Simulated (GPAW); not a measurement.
# Real and imaginary parts of ε for CaS

Oldhamite (CaS), space group Fm3̄m (No. 225); a = 5.686 Å. GPAW computed the response with LDA, with local fields in the random-phase approximation (RPA), on a mesh of 16 × 16 × 16 k-points, with Lorentzian lines of 0.20 eV full width, widened afterwards by a Gaussian of 0.36 eV to dampen the ripples of the k-mesh.

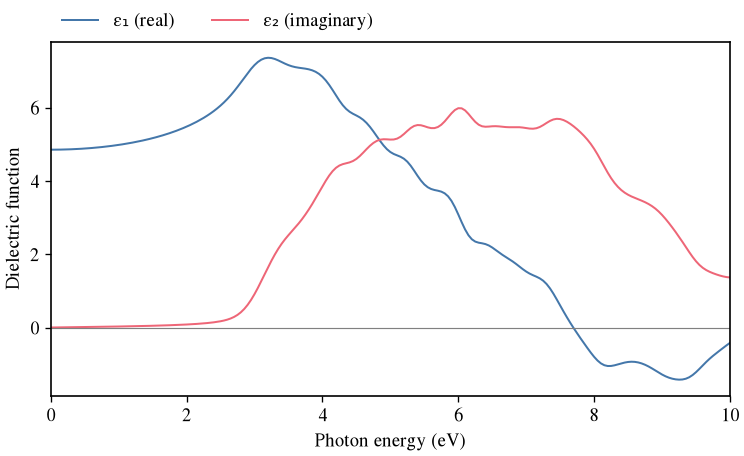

The curve of ε₁ starts from ε∞ = 4.85, which gives a refractive index of 2.20 for light well below the gap. ε₂ is largest at 6.0 eV, where it reaches 5.98. ε₁ turns negative at 7.7 eV. The smallest vertical gap on the mesh is 2.99 eV.

Weak waves in the curves can still stem from the k-mesh. Excitons are missing, so measured absorption is stronger near its onset. The smallest gap of all, 2.16 eV on the mesh, is indirect; the weak absorption that sets in there needs phonons and is missing here. LDA as a rule gives too small gaps, so direct absorption probably starts at a higher energy in the real crystal.

Measured cost of this study's runs, whether or not they are used above (GPAW, LDA, CaS, 2 atoms, cutoff 450 eV), all on 1 thread of AMD EPYC 9R45 (Zen 5), shared host:

| run | k-mesh | local-field cutoff | wall time |
| --- | --- | --- | --- |
| SCF | 7×7×7 | – | 2 s |
| states at fixed density | 16×16×16 | – | 27 s |
| dielectric function | 16×16×16 | 120 eV | 8.4 s |

Each time is that of one step. Some steps read the files of earlier runs, which need not all be listed here.
